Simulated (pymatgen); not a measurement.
# X-ray powder lines of Ti₂FeS₄

Ti₂FeS₄ is monoclinic, space group C2/m (No. 12). This is a computed pattern, not a measured one: kinematic X-ray intensities for X-rays of 0.7293 Å from 0° to 20°, with the atoms at rest and neutral spherical atoms. Lines under 0.5 % of the strongest are left out.

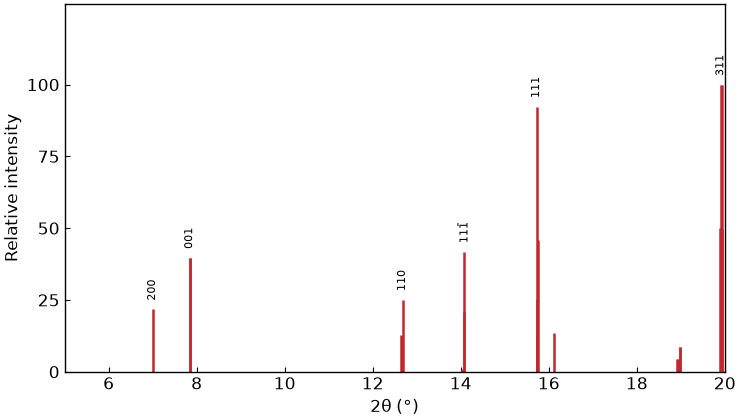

## Exercises

1. Which spacing of lattice planes gives the strongest line?
2. Where would the line at 19.93° stand with Cu Kα radiation (1.54184 Å)?

## Answers

1. d = λ / (2 sin θ) = 0.7293 / (2 × sin 9.955°) = 2.109 Å; the planes are (311).
2. The spacing stays at 2.107 Å, so sin θ = 1.54184 / (2 × 2.107) = 0.3657 and 2θ = 42.9°.

Measured cost: 1.4 s on 1 thread of Arm Neoverse V1, shared host (pymatgen, X-ray powder pattern, Ti2FeS4).
